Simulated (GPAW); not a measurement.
# AlWO4 (Cmmm): the O K absorption edge

What does one-electron theory with a core hole give for the O K edge of AlWO4 (Cmmm)?

Method: X-ray absorption from dipole matrix elements to empty bands, plane-wave PAW LDA, without spin-orbit coupling, in GPAW 26.7.0.

## (1) The starting structure

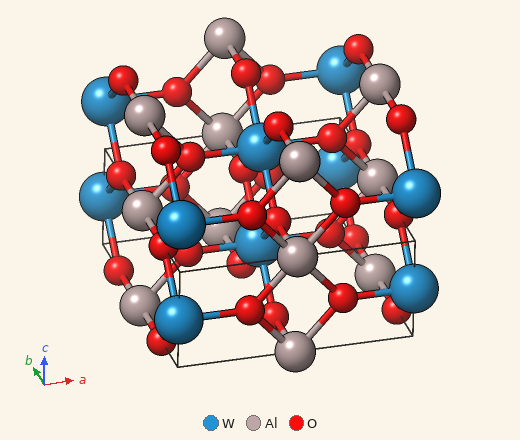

The cell as given, slightly off an axis (tungsten blue, aluminium light grey, oxygen red). 1×1×2 cells are drawn. This picture shows the conventional cell, with its axes. Some periodic images of atoms are drawn too.

Structure file:

```cif
data_structure
_symmetry_space_group_name_H-M 'Cmmm'
_symmetry_Int_Tables_number 65
_cell_length_a 6.3435
_cell_length_b 6.6435
_cell_length_c 2.8222
_cell_angle_alpha 90.000
_cell_angle_beta 90.000
_cell_angle_gamma 90.000
_cell_volume 118.93
loop_
_atom_site_label
_atom_site_type_symbol
_atom_site_symmetry_multiplicity
_atom_site_Wyckoff_symbol
_atom_site_fract_x
_atom_site_fract_y
_atom_site_fract_z
_atom_site_occupancy
W1 W 2 d 0.00000 0.00000 0.50000 1
Al1 Al 2 b 0.50000 0.00000 0.00000 1
O1 O 4 i 0.50000 0.28471 0.00000 1
O2 O 4 h 0.69830 0.00000 0.50000 1
```

## (2) Ground state of the crystal

A plain self-consistent run shows whether there is a gap, which decides the set-up of the core-hole run.

File scf.py:

```python
import numpy as np
from ase import Atoms
from ase.parallel import parprint, paropen
from gpaw import GPAW, PW, FermiDirac, Mixer, MixerDif, setup_paths
from gpaw.test import gen
setup_paths.insert(0, '.')
gen('O', name='nch1s', xcname='LDA', corehole=(1, 0, 0), write_xml=True)
from gpaw.mpi import world
world.barrier()

atoms = Atoms('WAlO4',
    cell=[[3.17173431, -3.32172528, 0],
     [3.17173431, 3.32172528, 0],
     [0, 0, 2.82216346]],
    scaled_positions=[[0, 0, 0.5],
     [0.5, 0.5, 0],
     [0.21529261, 0.78470739, 0],
     [0.78470739, 0.21529261, 0],
     [0.69829635, 0.69829635, 0.5],
     [0.30170365, 0.30170365, 0.5]],
    pbc=True)
atoms.calc = calc = GPAW(legacy_gpaw=True, mode=PW(500), xc='LDA', setups={2: 'nch1s'},
    kpts={'size': (6, 6, 9), 'gamma': True}, occupations=FermiDirac(0.05),
    charge=0, mixer=Mixer(0.1, 5, 50), maxiter=150,
    convergence={'density': 0.0001}, txt='scf.txt')
energy = atoms.get_potential_energy() + calc.get_reference_energy()
ef = calc.get_fermi_level()
out = dict(energy=energy, fermi=ef, forces=atoms.get_forces().tolist())
parprint(f'all-electron energy {energy:.4f} eV, Fermi level {ef:.4f} eV')
ev = np.array([[calc.get_eigenvalues(k, s) for k in range(len(calc.get_ibz_k_points()))] for s in range(calc.get_number_of_spins())])
out['homo'], out['lumo'], out['counts'] = ev[ev < ef].max(), ev[ev > ef].min(), sorted(set((ev < ef).sum((0, 2)).tolist()))
out['filled'] = (ev[:, 0] < ef).sum(1).tolist()
import json
with paropen('out.json', 'w') as f:
    json.dump(out, f)
```

Run with:

```
$ OMP_NUM_THREADS=1 mpirun -n 4 gpaw python scf.py
```

Numbers of over 12 decimals in the logs are rounded to 6 here.

Output:

```text
Input parameters:
  convergence: {density: 0.0001}
  kpts: {gamma: True,
         size: (6, 6, 9)}
  maxiter: 150
  mixer: {backend: pulay,
          beta: 0.1,
          method: separate,
          nmaxold: 5,
          weight: 50}
  mode: {ecut: 500.0,
         name: pw}
  occupations: {fixmagmom: False,
                name: fermi-dirac,
                width: 0.05}
  setups: {2: nch1s}

Initialize ...

[... PAW data sets ...]

Reference energy: -453206.159794  # eV

Spin-paired calculation

[... convergence settings ...]
Symmetries present (total): 4
  [... symmetry matrices ...]

324 k-points: 6 x 6 x 9 Monkhorst-Pack grid + [1/12,1/12,0.000000]
65 k-points in the irreducible part of the Brillouin zone
       k-points in crystal coordinates                weights
   0:     0.00000000    0.00000000    0.00000000          1/324
   1:     0.00000000    0.00000000    0.11111111          2/324
   2:     0.00000000    0.00000000    0.22222222          2/324
   3:     0.00000000    0.00000000    0.33333333          2/324
   4:     0.00000000    0.00000000    0.44444444          2/324
   5:     0.16666667   -0.16666667    0.00000000          2/324
   6:     0.16666667   -0.16666667    0.11111111          4/324
   7:     0.16666667   -0.16666667    0.22222222          4/324
   8:     0.16666667   -0.16666667    0.33333333          4/324
   9:     0.16666667   -0.16666667    0.44444444          4/324
          ...
  64:     0.50000000    0.50000000    0.44444444          2/324

Wave functions: Plane wave expansion
  Cutoff energy: 500.000 eV
  Number of coefficients (min, max): 1495, 1531
  Pulay-stress correction: 0.000000 eV/Ang^3 (de/decut=0.000000)
  Using FFTW library
  Wavefunction extrapolation:
    Improved wavefunction reuse through dual PAW basis

Occupation numbers: Fermi-Dirac:
  width: 0.0500  # eV

Eigensolver
   Davidson(niter=2)

Densities:
  Coarse grid: 24*24*15 grid
  Fine grid: 48*48*30 grid
  Total Charge: 0.000000

Density mixing:
  Method: separate
  Backend: pulay
  Linear mixing parameter: 0.1
  old densities: 5
  Width of damping distribution: 1.1
  Damping of long wavelength oscillations: 50

[... Hamiltonian set-up ...]
Number of atoms: 6
Number of atomic orbitals: 33
Number of bands in calculation: 29
Number of valence electrons: 41
Bands to converge: occupied

... initialized

Initializing position-dependent things.

Density initialized from atomic densities
Creating initial wave functions:
  29 bands from LCAO basis set

        W    O      O
                  O
                Al
               O

Atomic positions and initial magnetic moments

Positions:
   0 W      0.000000    0.000000    1.411082    ( 0.0000,  0.0000,  0.0000)
   1 Al     3.171734    0.000000    0.000000    ( 0.0000,  0.0000,  0.0000)
   2 O      3.171734    1.891439    0.000000    ( 0.0000,  0.0000,  0.0000)
   3 O      3.171734   -1.891439    0.000000    ( 0.0000,  0.0000,  0.0000)
   4 O      4.429621   -0.000000    1.411082    ( 0.0000,  0.0000,  0.0000)
   5 O      1.913848   -0.000000    1.411082    ( 0.0000,  0.0000,  0.0000)

Unit cell:
           periodic     x           y           z      points  spacing
  1. axis:    yes    3.171734   -3.321725    0.000000    24     0.1912
  2. axis:    yes    3.171734    3.321725    0.000000    24     0.1912
  3. axis:    yes    0.000000    0.000000    2.822163    15     0.1881

  Lengths:   4.592794   4.592794   2.822163
  Angles:   90.000000  90.000000  92.646454

Effective grid spacing dv^(1/3) = 0.1902

iter:   1   -60.940281
iter:   2   -57.323456   -1.11  -0.86
iter:   3   -54.735846   -0.77  -0.99
iter:   4   -54.632494   -2.55  -1.36
iter:   5   -54.690368   -1.79  -1.38
iter:   6   -54.573413   -1.92  -1.75
iter:   7   -54.518362   -2.66  -1.97
iter:   8   -54.516788   -4.52  -2.72
iter:   9   -54.516799c  -4.78  -3.01
iter:  10   -54.517098c  -4.51  -3.12
iter:  11   -54.516749c  -5.00  -3.06
iter:  12   -54.516732c  -6.00  -3.51
iter:  13   -54.516713c  -6.38  -3.55
iter:  14   -54.516709c  -6.97  -4.15c
iter:  15   -54.516707c  -7.93c -4.36c

Converged after 15 iterations.

Dipole moment: (-0.000000, 0.000000, -0.000000) |e|*Ang

Energy contributions relative to reference atoms: (reference = -453206.159794)

Kinetic:        +30.850637
Potential:      -33.096607
External:        +0.000000
XC:             -52.308753
Entropy (-ST):   -0.019153
Local:           +0.047592
SIC:             +0.000000
--------------------------
Free energy:    -54.526284
Extrapolated:   -54.516707

Showing only first 2 kpts
 Kpt  Band  Eigenvalues  Occupancy
  0    18      5.76561    2.00000
  0    19      6.54739    2.00000
  0    20      6.83527    2.00000
  0    21      9.86383    0.00000

  1    18      5.63179    2.00000
  1    19      6.42628    2.00000
  1    20      7.43825    2.00000
  1    21      9.80303    0.00000

Fermi level: 8.60093

No gap
No difference between direct/indirect transitions

Forces in eV/Ang:
  0 W     0.00000    0.00000    0.00000
  1 Al    0.00000   -0.00000    0.00000
  2 O     0.00000    0.61903    0.00000
  3 O     0.00000   -0.61903    0.00000
  4 O     0.63310   -0.00000    0.00000
  5 O    -0.63310   -0.00000    0.00000
Scalar-relativistic atomic LDA calculation for O (Oxygen, Z=8)
Core hole in 1s state (1s occupation: 2.0)
300 radial gridpoints.
|------------------------------------------------|
|------------------------------------------------|
[... the atom generator's iteration count ...]

Energy contributions:
-------------------------
Kinetic:      +74.266897
XC:            -7.772280
Potential:   -141.018865
-------------------------
Total:        -74.524248

state      eigenvalue         ekin         rmax
-----------------------------------------------
1s^2.0 :   -18.772897    28.821965        0.130
2s^2.0 :    -0.872866     3.204810        0.874
2p^4.0 :    -0.337925     2.553337        0.813
-----------------------------------------------
(units: Bohr and Hartree)

Generating PAW setup
Kinetic energy of the core from tauc = 57.689706
Cutoffs:
rc(s)=1.300
rc(p)=1.130
rc(d)=1.170
rc(vbar)=1.300
rc(comp)=1.260
rc(nct)=1.300

Kinetic energy of the core states: 57.643930
Charge: 0.0
Core electrons: 2.0
Valence electrons: 6.0
Pseudo-core charge: 0.000776
Shape function alpha=6.299
Pseudo-electron charge 5.666261
state    eigenvalue         norm
--------------------------------
2s(2) :    -0.872866     1.079797
*s    :     0.127134
2p(4) :    -0.337925     0.876472
*p    :     0.662075
*d    :     0.000000
--------------------------------

Diagonalizing with gridspacing h=0.050

state   all-electron     PAW
-------------------------------
2s:      -0.872866    -0.873954
2p:      -0.337925    -0.341740
*d:                    0.050276
*f:                    0.077289
-------------------------------
all-electron energy -453260.6765 eV, Fermi level 8.6009 eV
```

Run time: 13 s. Hardware: 4 MPI ranks of Arm Neoverse V2, shared host; peak memory 0.21 GiB.

The mesh shows no gap, so the system is treated as a metal and the core electron is put at the Fermi level (neutral cell).

## (3) Spectrum without a core hole, O atom 3

This cheap baseline ignores the attraction of the hole: it shows the absorber's empty states as they are in the ground state. The data set with a hole of occupation 0 only carries the core orbital.

The absorber has 1 Al at 1.89 Å and 2 W at 2.01 Å (distorted trigonal planar, site symmetry m2m).

File xas.py:

```python
import numpy as np
from ase import Atoms
from ase.parallel import parprint, paropen
from gpaw import GPAW, PW, FermiDirac, Mixer, MixerDif, setup_paths
from gpaw.test import gen
setup_paths.insert(0, '.')
gen('O', name='nch1s', xcname='LDA', corehole=(1, 0, 0), write_xml=True)
from gpaw.mpi import world
world.barrier()

atoms = Atoms('WAlO4',
    cell=[[3.17173431, -3.32172528, 0],
     [3.17173431, 3.32172528, 0],
     [0, 0, 2.82216346]],
    scaled_positions=[[0, 0, 0.5],
     [0.5, 0.5, 0],
     [0.21529261, 0.78470739, 0],
     [0.78470739, 0.21529261, 0],
     [0.69829635, 0.69829635, 0.5],
     [0.30170365, 0.30170365, 0.5]],
    pbc=True)
atoms.calc = calc = GPAW(legacy_gpaw=True, mode=PW(500), xc='LDA', setups={2: 'nch1s'},
    kpts={'size': (8, 8, 12), 'gamma': True}, occupations=FermiDirac(0.1),
    charge=0, mixer=Mixer(0.1, 5, 50), maxiter=150,
    convergence={'density': 0.0001}, txt='scf.txt')
energy = atoms.get_potential_energy() + calc.get_reference_energy()
ef = calc.get_fermi_level()
out = dict(energy=energy, fermi=ef, forces=atoms.get_forces().tolist())
parprint(f'all-electron energy {energy:.4f} eV, Fermi level {ef:.4f} eV')
ev = np.array([[calc.get_eigenvalues(k, s) for k in range(len(calc.get_ibz_k_points()))] for s in range(calc.get_number_of_spins())])
out['homo'], out['lumo'], out['counts'] = ev[ev < ef].max(), ev[ev > ef].min(), sorted(set((ev < ef).sum((0, 2)).tolist()))
out['filled'] = (ev[:, 0] < ef).sum(1).tolist()

from ase.units import Ha
from gpaw.xas import dipole_matrix_elements
nb = int(calc.get_number_of_electrons() / 2) + 44
top = nb
nscf = calc.fixed_density(kpts={'size': (5, 5, 7), 'gamma': True},
    convergence={'eigenstates': 1.0}, txt='nscf.txt')
nscf.diagonalize_full_hamiltonian(nbands=nb)
cell = atoms.cell.array
ops = [cell.T @ U.T @ np.linalg.inv(cell.T) for U in nscf.wfs.kd.symmetry.op_scc]
E = np.arange(-25, 34, 0.1)
fwhm = np.interp(E, [4, 25], [0.9, 3.5])
Y, X, zero, highest = 0, 0, 1e9, 1e9
for spin in range(nscf.get_number_of_spins()):
    wfs = nscf.wfs
    A = dipole_matrix_elements(wfs.setups[2])
    eps = np.zeros((wfs.kd.nibzkpts, nb))
    d = np.zeros((3, A.shape[1], wfs.kd.nibzkpts, nb), complex)
    for kpt in wfs.kpt_u:
        if kpt.s == spin and 2 in kpt.P_ani:
            eps[kpt.k] = kpt.eps_n * Ha
            d[:, :, kpt.k] = (kpt.weight * wfs.nspins / 2) ** 0.5 * np.inner(A, kpt.P_ani[2])
    world.sum(eps)
    world.sum(d)
    T = np.einsum('amkn,bmkn->abkn', d, d.conj()).real
    T = sum(np.einsum('ai,ijkn,bj->abkn', R, T, R) for R in ops) / len(ops)
    empty = eps > ef
    zero, highest = min(zero, eps[empty].min()), min(highest, eps[:, top - 1].min())
    lines = [(eps, T, empty)] if spin == 0 else lines + [(eps, T, empty)]
for eps, T, empty in lines:
    f = np.einsum('aakn->akn', T).reshape(3, -1)
    x = eps.ravel() - zero
    w = np.interp(x, E, fwhm) / 2.35482
    g = np.exp(-0.5 * ((E[:, None] - x) / w) ** 2) / (w * (2 * np.pi) ** 0.5)
    Y = Y + (f * empty.ravel()) @ g.T
    X = X + (f * ~empty.ravel()) @ g.T
out.update(E=E.round(2).tolist(), xas=Y.tolist(), xes=X.tolist(), zero=zero, valid=highest - zero, nk=len(eps), nb=nb)
for i in range(0, len(E), 10):
    parprint(f'{E[i]:7.2f}', *(f'{v:10.3e}' for v in Y[:, i]))
import json
with paropen('out.json', 'w') as f:
    json.dump(out, f)
```

Run with:

```
$ OMP_NUM_THREADS=1 mpirun -n 4 gpaw python xas.py
```

Output:

```text
Input parameters:
  convergence: {density: 0.0001}
  kpts: {gamma: True,
         size: (8, 8, 12)}
  maxiter: 150
  mixer: {backend: pulay,
          beta: 0.1,
          method: separate,
          nmaxold: 5,
          weight: 50}
  mode: {ecut: 500.0,
         name: pw}
  occupations: {fixmagmom: False,
                name: fermi-dirac,
                width: 0.1}
  setups: {2: nch1s}

Initialize ...

[...]
*p    :     0.662075
*d    :     0.000000
--------------------------------

Diagonalizing with gridspacing h=0.050

state   all-electron     PAW
-------------------------------
2s:      -0.872866    -0.873954
2p:      -0.337925    -0.341740
*d:                    0.050276
*f:                    0.077289
-------------------------------
all-electron energy -453260.7003 eV, Fermi level 8.6259 eV
[...]
32.00  7.445e-05  9.880e-05  8.138e-05
  33.00  8.336e-05  1.121e-04  1.026e-04
[key lines of the parts left out:]
Converged after 14 iterations.
Dipole moment: (-0.000000, 0.000000, -0.000000) |e|*Ang
Free energy:    -54.559765
Fermi level: 8.62589
```

Elapsed: 91 s, on 4 MPI ranks; peak memory 0.48 GiB.

The O K spectrum, O atom 3, no core hole (energy from the lowest empty level; intensity scaled to a mean of 1 over the first 20 eV; polarised curves are means over the symmetry-equivalent atoms):

| E (eV) | isotropic | ε ∥ x | ε ∥ y | ε ∥ z |
| --- | --- | --- | --- | --- |
| -2.0 | 0.00 | 0.00 | 0.00 | 0.00 |
| -0.5 | 0.20 | 0.51 | 0.04 | 0.03 |
| 1.0 | 1.24 | 2.66 | 0.59 | 0.48 |
| 2.5 | 0.37 | 0.32 | 0.13 | 0.65 |
| 4.0 | 0.45 | 0.03 | 0.34 | 0.98 |
| 5.5 | 1.32 | 0.09 | 1.95 | 1.92 |
| 7.0 | 0.68 | 0.56 | 0.80 | 0.67 |
| 8.5 | 0.77 | 0.89 | 0.95 | 0.49 |
| 10.0 | 1.40 | 1.13 | 1.86 | 1.22 |
| 11.5 | 2.23 | 2.08 | 2.46 | 2.14 |
| 13.0 | 1.88 | 1.19 | 2.81 | 1.65 |
| 14.5 | 0.89 | 0.63 | 0.70 | 1.34 |
| 16.0 | 0.54 | 0.58 | 0.29 | 0.76 |
| 17.5 | 0.45 | 0.40 | 0.41 | 0.54 |
| 19.0 | 0.53 | 0.58 | 0.57 | 0.43 |
| 20.5 | 0.56 | 0.79 | 0.48 | 0.42 |
| 22.0 | 0.54 | 0.90 | 0.36 | 0.37 |
| 23.5 | 0.47 | 0.73 | 0.38 | 0.32 |
| 25.0 | 0.41 | 0.44 | 0.50 | 0.28 |
| 26.5 | 0.42 | 0.32 | 0.68 | 0.26 |
| 28.0 | 0.46 | 0.38 | 0.72 | 0.26 |
| 29.5 | 0.52 | 0.53 | 0.69 | 0.35 |
| 31.0 | 0.73 | 0.70 | 0.87 | 0.63 |

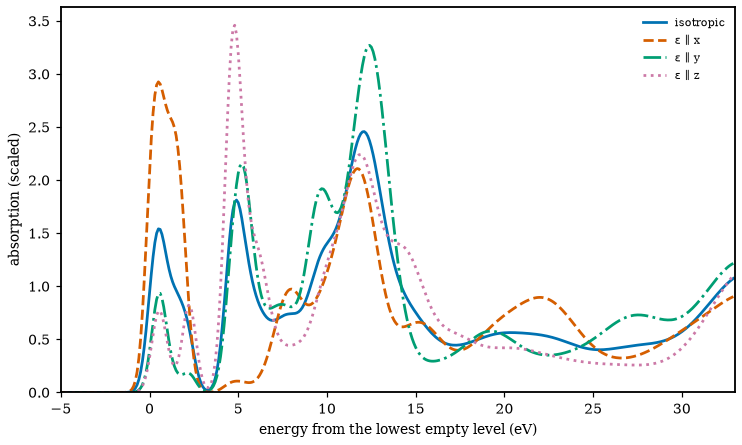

The O K edge, O atom 3, no core hole: main maxima at 0.5, 4.9 and 12.1 eV.

Main maxima below 24 eV (height): 0.5 eV (1.54), 4.9 eV (1.81), 12.1 eV (2.46) and 20.4 eV (0.56). A K edge sees empty p states; the first features are O p mixed into the empty d states of the W neighbours, and the broad ones above probably into the cations' higher empty bands.

The same matrix elements for filled bands give the O K emission of O atom 3 (ground-state approximation; energy from the lowest empty level, largest value 1):

| E (eV) | emission |
| --- | --- |
| -24.0 | 0.00 |
| -22.5 | 0.00 |
| -21.0 | 0.00 |
| -19.5 | 0.00 |
| -18.0 | 0.00 |
| -16.5 | 0.00 |
| -15.0 | 0.00 |
| -13.5 | 0.00 |
| -12.0 | 0.00 |
| -10.5 | 0.01 |
| -9.0 | 0.25 |
| -7.5 | 0.59 |
| -6.0 | 0.67 |
| -4.5 | 0.79 |
| -3.0 | 0.58 |
| -1.5 | 0.07 |
| 0.0 | 0.02 |
| 1.5 | 0.00 |
| 3.0 | 0.00 |

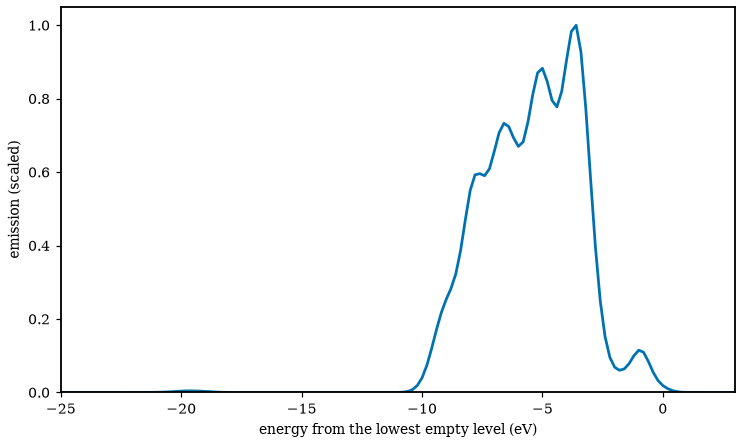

X-ray emission from the filled bands.

Emission maxima: -6.6 eV (0.73), -5.0 eV (0.88) and -3.6 eV (1.00).

(Part 1 of 4 ends here.)

[Banner, clock and machine lines of the logs are left out without a mark of their own.]

[Logs are printed without paths, hosts, clocks, repeated set-up lines and the standing remarks that a program may print on its own settings, such as how far it seeks lower states.]

[Hosts, paths, dates, database ids (printed as entryN), source tags and the programs' standing remarks are cut or masked in the printed files.]

[Lists of maxima count a maximum above −3 eV only where it reaches 4 % of the highest in the window and stands out from its surroundings by 2 % of it (1.5 % where it reaches 55 %); shoulders and weaker maxima are passed over, and of the rest the first, up to two pre-edge ones and the few strongest are named.]
